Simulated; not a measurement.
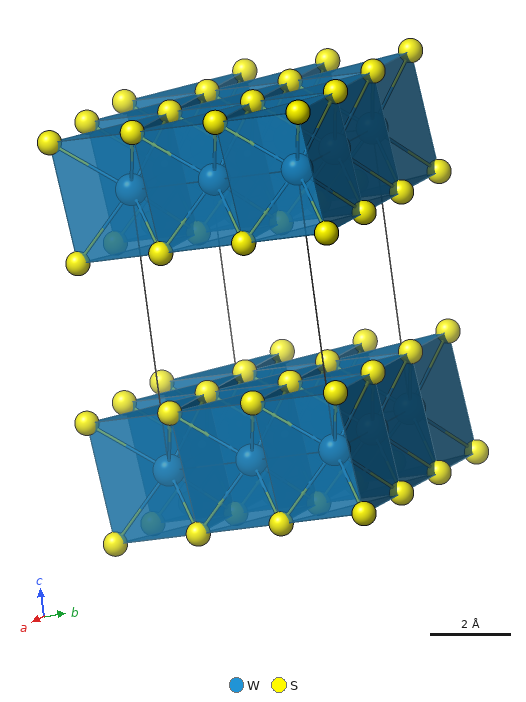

Figure 1. The input geometry (polyhedral view of the cell of the calculation, seen slightly off an axis; polyhedra are completed across the faces of the cell).

**Single-point calculation of WS$_{2}$**

The run: single-point calculation of WS$_{2}$ (R3m, 12 atoms in the cell). Method and program: DFT, PBE, dispersion d4, plane waves, PAW, no spin polarisation.

The structure derives from a Materials Project entry.

## What the program printed
```
Warning: output.forces, output.stress, relax.cell or npt_langevin: where a Kohn–Sham band that disperses or a degenerate level is filled in part under the method tetrahedron, the forces or the stress that this run publishes need not agree with its energy (scf.occupations.method in the input reference, under Limitations); prefer a smearing scheme for the forces or the stress
Warning: scf.convergence.dr2_threshold = 1e-4 eV is looser than this run's default, which is 1e-7 eV or tighter. The error in the forces grows as the threshold's square root, so leave the key out unless less accurate forces are enough
Warning: output.stress: scf.convergence.dr2_threshold = 1e-4 eV is looser than the 1.2e-9 eV advised for a printed stress (1e-10 eV for each atom of the cell: 12). What an SCF threshold leaves in a stress goes as its square root, and in the free energy as the threshold itself, and one threshold admits the most on a small cell: of the crystals measured, under no hybrid functional and no lock of the moments, on runs that ended without the residual-converged pass, on stresses that held no estimate of that error, the worst erred by over 100 MPa in a component at 1e-7 eV an atom and by under 5 at 1e-10. Set scf.convergence.dr2_threshold to 1.2e-9 eV or tighter. The threshold is an SCF's pass mark: one that does not reach it within its budget of iterations ends unconverged, or closes short of it on a stop that the run arms, and scf.convergence.dr2_threshold's page says what that costs each kind of run
band count auto-derived: 66 (N_el = 104.0; filled up to band 52; 64 by the electrons, moments and atoms)
Engine: dft, x86_64-unknown-linux-gnu
Pseudopotentials: kind: paw
Pseudopotential: W, paw, valence charge 14, recommended cutoff 420 eV (normal), W.paw
Pseudopotential: S, paw, valence charge 6, recommended cutoff 420 eV (normal), S.paw
Functional definition: PBE
  parameter kappa = 0.804
  parameter beta = 0.06672455060314922
  exchange = pbe_x(kappa = kappa, mu = beta*pi^2/3)
  correlation = pbe_c(beta = beta)
Crystal: 12 atoms, lattice volume = 263.110 Å³
Basis set: ecut = 420 eV, 5185 PW (Γ), exchange–correlation on 90×90×120 points (8 copies of the dense FFT grid, shifted against one another)
Bands: 66, of which v1, the nominal top of the filled ones, is band 52 counted from 1 (51 counted from 0)
Symmetry: 24 space group operations
Space group: R3m (ITA 160), of the structure as read, at distance tolerance 6.4e-5 Å
k-points: 6 of 27 (time reversal used)
Non-local potential: W, projectors of the file, l = 0: 3, l = 1: 2, l = 2: 2, l = 3: 1
Non-local potential: S, projectors of the file, l = 0: 2, l = 1: 2, l = 2: 2
PAW form: soft (Blöchl's): semilocal exchange-correlation on the pseudo side does not see the compensation charge
PAW one-centre angular grid: W, 590 points (default); XC on 64 Gauss nodes
PAW one-centre angular grid: S, 110 points (default); XC on 64 Gauss nodes
Initial density: superposition of atomic densities (neutral atoms: chi_scale 0, normalization atom), corrected by the library's trained network
Initial wavefunctions: pseudopotential atomic-orbital guess
Functional: x = pbe(κ = 0.804, μ = 0.2195149727645171), c = pbe(β = 0.06672455060314922)
SCF iter   1: F=—  HF=-48770.217221 eV  |F-HF|=—  |Δ(HF+E_count)|=         —  Δρ=5.25e-3  dr2=9.55e-2  ethr=1.77e-3  ⟨swp⟩=7.8  Hψ=1762  notcnv=0  defer=1
preconditioner: auto → Resta (q_TF=auto, 2.337 Å⁻¹)  ε∞=6.3  [insulator: Δε(μ)=1.668 eV  Ē_g=8.434 eV  n_scr=58 (ndim 8)  ℏωp=19.4 eV  f_vac=0.191  ε∞_Penn≈6.3]
SCF iter   2: F=—  HF=-48770.217347 eV  |F-HF|=—  |Δ(HF+E_count)|=   1.26e-4  Δρ=2.68e-3  dr2=8.75e-3  ethr=9.19e-5  ⟨swp⟩=2.3  Hψ=637  notcnv=0  defer=39
SCF iter   3: F=—  HF=-48770.223462 eV  |F-HF|=—  |Δ(HF+E_count)|=   6.12e-3  Δρ=1.35e-3  dr2=2.84e-3  ethr=8.41e-6  ⟨swp⟩=2.0  Hψ=571  notcnv=0  defer=39
SCF iter   4: F=—  HF=-48770.226024 eV  |F-HF|=—  |Δ(HF+E_count)|=   2.56e-3  Δρ=1.40e-4  dr2=1.05e-4  ethr=2.73e-6  ⟨swp⟩=2.2  Hψ=579  notcnv=0  defer=39
SCF iter   5: F=-48770.226030 eV  HF=-48770.226035 eV  |F-HF|=4.40e-6  |Δ(HF+E_count)|=   1.07e-5  Δρ=4.54e-5  dr2=1.81e-5  ethr=9.62e-8  ⟨swp⟩=6.2  Hψ=1842  notcnv=0
SCF 1 converged in 5 iterations: F = -48770.226030 eV  dr2 = 1.81e-5
  greatest PAW one-centre occupation: 1.000 electrons in one spin orbital (limit 2), on the W atom at site 3 (counted from 0), in its partial waves of l = 0
```

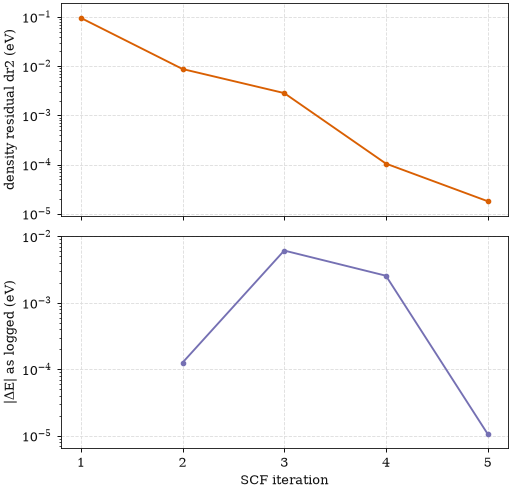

Figure 2. Convergence of the self-consistent field: density residual dr2 and size of the energy change against the SCF iteration. The residual falls at every step.

```
SCF converged after 5 iterations
Stability not checked: this state was not tested for a lower state beside it, because cold or Methfessel-Paxton smearing, or corrected tetrahedra, fill the levels in a way that the test cannot read (fill_not_monotonic; see scf.lower_state_search)
Free energy (F): -48770.226030 eV
Harris-Foulkes:  -48770.226035 eV  (|F-HF|=4.40e-6)
Internal energy: -48770.226030 eV  (E = F + TS)
E sigma→0 (E₀):  -48770.226030 eV
Fermi energy:    7.977424 eV
--- Per-component energies (eV) ---
  E_band       = -1074.371462
  E_kinetic    = 2660.089520
  E_local      = -10967.775449  (includes V_loc(G=0)·N_el)
  E_nonlocal   = 229.009898
  E_hartree    = 4601.075442
  E_xc         = -1846.577935
  E_vxc        = -1657.299416  (∫ρ·V_xc dr)
  E_paw        = -39052.244285  (= ΣΔE_a)
  E_vpaw       = -540.101998  (= ΣTr[D̂ρ^β])
  E_aug_tail   = -0.000237  (compensation charges beyond the density's cutoff)
  E_ewald      = -4389.331883
  E_disp       = -4.471102  (pairwise vdW)
  E_smearing   = -0.000000  (= −TS)
  E_closure    = -0.000000  (closes the sum)
  Σ components = -48770.226030   (vs F -48770.226030, Δ=0.00e0)
--- Forces (eV/Å), atoms counted from 1 ---
  atom   1  W      0.00000000     0.00000000     0.00010664
  atom   2  W      0.00000000    -0.00000000     0.00010664
  atom   3  W      0.00000000    -0.00000000     0.00010664
  atom   4  W      0.00000000    -0.00000000     0.00010664
  atom   5  S     -0.00000000    -0.00000000    -0.05201559
  atom   6  S     -0.00000000     0.00000000    -0.05201559
  atom   7  S     -0.00000000    -0.00000000    -0.05201559
  atom   8  S     -0.00000000     0.00000000    -0.05201559
  atom   9  S      0.00000000     0.00000000     0.05190266
  atom  10  S      0.00000000     0.00000000     0.05190266
  atom  11  S      0.00000000     0.00000000     0.05190266
  atom  12  S      0.00000000     0.00000000     0.05190266
  max |Σ_I F_I| component: 2.51e-5 eV/Å
--- Stress (GPa, compression-positive) ---
       -2.684002      -0.000000       0.000000
       -0.000000      -2.684002      -0.000000
        0.000000      -0.000000      -1.932824
  P = ⅓ Tr σ = -2.4336 GPa (-24.336 kbar)
--- Band table (eV; the first three rows and the last of 6) ---
  k-point 0: bands = ["-66.0756", "-66.0592", "-66.0592", "-66.0592", "-30.5241", "-30.5241", "-30.5241", "-30.3502", "-30.2899", "-30.2899", "-30.2899", "-30.2757", "-30.2757", "-30.2757", "-30.1986", "-30.1986", "-6.8445", "-5.1982", "-4.7386", "-4.7386", "-4.7386", "-4.4797", "-4.4797", "-4.4797", "1.4487", "1.4487", "1.4487", "1.5038", "2.7715", "2.7715", "2.7715", "3.5178", "3.5178", "3.5178", "4.4974", "4.4974", "4.4974", "5.0484", "5.0484", "5.7244", "5.7244", "5.7244", "6.0684", "6.2706", "6.2706", "6.6109", "6.6109", "6.6109", "6.9906", "6.9906", "6.9906", "7.6599", "10.7183", "10.7183", "10.7183", "10.7576", "10.7576", "10.9143", "10.9143", "11.1808", "11.1808", "11.1808", "11.8369", "11.8369", "11.8369", "12.6063"]
  k-point 1: bands = ["-66.0756", "-66.0592", "-66.0592", "-66.0592", "-30.5241", "-30.5241", "-30.5241", "-30.3502", "-30.2899", "-30.2899", "-30.2899", "-30.2757", "-30.2757", "-30.2757", "-30.1986", "-30.1986", "-6.8338", "-5.2215", "-4.7426", "-4.7426", "-4.7426", "-4.4749", "-4.4749", "-4.4749", "1.4408", "1.4408", "1.4408", "1.6126", "2.7863", "2.7863", "2.7863", "3.4868", "3.4868", "3.4868", "4.4943", "4.4943", "4.4943", "5.0479", "5.0479", "5.6495", "5.7939", "5.7939", "5.7939", "6.2717", "6.2717", "6.6194", "6.6194", "6.6194", "6.9630", "6.9630", "6.9630", "7.9774", "10.7210", "10.7210", "10.7210", "10.7616", "10.7616", "10.9083", "10.9083", "11.1547", "11.1547", "11.1547", "11.9415", "11.9415", "11.9415", "12.5717"]
  k-point 2: bands = ["-66.0715", "-66.0633", "-66.0592", "-66.0592", "-30.4835", "-30.4835", "-30.4444", "-30.3352", "-30.3178", "-30.3178", "-30.3050", "-30.2899", "-30.2899", "-30.2817", "-30.2565", "-30.2180", "-6.4071", "-5.3823", "-5.0436", "-4.7609", "-4.7609", "-4.6886", "-4.4627", "-4.4627", "1.9805", "1.9805", "2.0236", "2.1479", "2.6900", "2.6900", "3.3823", "3.4491", "3.6758", "3.6758", "4.0672", "4.3872", "4.3872", "4.8077", "4.8321", "5.1078", "5.1078", "5.4650", "5.6779", "5.8890", "5.8890", "5.9771", "6.2749", "6.5826", "6.7061", "7.2868", "7.2868", "7.4744", "10.1317", "10.4336", "10.4396", "10.4830", "10.4830", "10.5906", "10.7432", "11.1713", "11.1713", "11.4577", "11.4984", "11.4984", "11.5351", "12.3405"]
  k-point 5: bands = ["-66.0654", "-66.0654", "-66.0654", "-66.0572", "-30.4422", "-30.4099", "-30.3888", "-30.3888", "-30.3888", "-30.3126", "-30.3126", "-30.3126", "-30.2824", "-30.2626", "-30.2626", "-30.2626", "-5.6706", "-5.6610", "-5.6610", "-4.7886", "-4.7886", "-4.7741", "-4.4307", "-4.3145", "2.1664", "2.5641", "2.5667", "2.6275", "2.6275", "3.2733", "3.3055", "3.3055", "3.4314", "3.9430", "3.9430", "3.9713", "4.0137", "4.4487", "4.4487", "4.5103", "4.6629", "5.5258", "5.6204", "5.6204", "5.6237", "6.4918", "6.4918", "6.5967", "7.0282", "7.0384", "7.0384", "7.8882", "9.6948", "9.7767", "9.9717", "9.9717", "10.6178", "10.6707", "10.6707", "10.8681", "10.8681", "10.9550", "11.2191", "11.8970", "12.3991", "12.3991"]
```

The run was set up as follows.

## The input
```yaml
crystal:
  lattice:
    - [3.1877473235, -5.5213403259, 0.0]
    - [6.3754946469, 0.0, 0.0]
    - [3.1877473235, -1.8404467753, 7.4744493329]
  atoms:
    - { symbol: W, position: [0.4993225508, 0.9993225508, 0.0020323476] }
    - { symbol: W, position: [0.9993225508, 0.9993225508, 0.0020323476] }
    - { symbol: W, position: [0.4993225508, 0.4993225508, 0.0020323476] }
    - { symbol: W, position: [0.9993225508, 0.4993225508, 0.0020323476] }
    - { symbol: S, position: [0.0959257293, 0.5959257293, 0.2122228121] }
    - { symbol: S, position: [0.5959257293, 0.5959257293, 0.2122228121] }
    - { symbol: S, position: [0.0959257293, 0.0959257293, 0.2122228121] }
    - { symbol: S, position: [0.5959257293, 0.0959257293, 0.2122228121] }
    - { symbol: S, position: [0.2360517199, 0.7360517199, 0.7918448403] }
    - { symbol: S, position: [0.7360517199, 0.7360517199, 0.7918448403] }
    - { symbol: S, position: [0.2360517199, 0.2360517199, 0.7918448403] }
    - { symbol: S, position: [0.7360517199, 0.2360517199, 0.7918448403] }
basis:
  ecutwfc: 420
  xc_grid: 2
kpoints:
  mp_grid: { grid: [3, 3, 3], shift: [0.0, 0.0, 0.0] }
hamiltonian:
  xc: pbe
  dispersion: d4
scf:
  occupations: { method: tetrahedron }
  convergence: { dr2_threshold: 0.0001 }
output:
  forces: true
  eigenvalues: true
  stress: true
```

Launch command:
```bash
dft run input.yaml --threads 4 --pin off --max-ram 10240MiB --backend cpu --events-out ev --progress --plain --runs-dir out
```

## Key numbers

```json
{"quantity": "outcome", "value": "converged"}
{"quantity": "space group (tolerance 0.01 Å)", "value": "R3m (160)"}
{"quantity": "electrons treated", "value": "104"}
{"quantity": "free energy", "value": "−48770.2260 eV"}
{"quantity": "Fermi energy", "value": "7.977 eV"}
{"quantity": "gap on the k-point mesh", "value": "1.72 eV"}
{"quantity": "pressure", "value": "−2.43 GPa"}
{"quantity": "largest force (length of the vector)", "value": "0.052 eV/Å"}
{"quantity": "hardware", "value": "4 threads of Intel Xeon @ 2.50GHz (Skylake/Cascade Lake), 189 GiB of memory available, shared host"}
{"quantity": "wall time", "value": "6.5 s (CPU time 15 s)"}
{"quantity": "peak memory", "value": "0.66 GiB"}
```

## Notes

Settings chosen away from the usual ones: hamiltonian.dispersion set to d4; scf.convergence.dr2_threshold set to 0.0001; scf.occupations.width removed; scf.occupations.method set to tetrahedron (from gaussian). These settings are looser than, or depart from, a standard set-up, so the numbers are not reference values for this system. The program warns: the SCF threshold is loose for the printed forces; the SCF threshold is looser than advised for the printed stress. Spin–orbit coupling is left out, which matters for W.
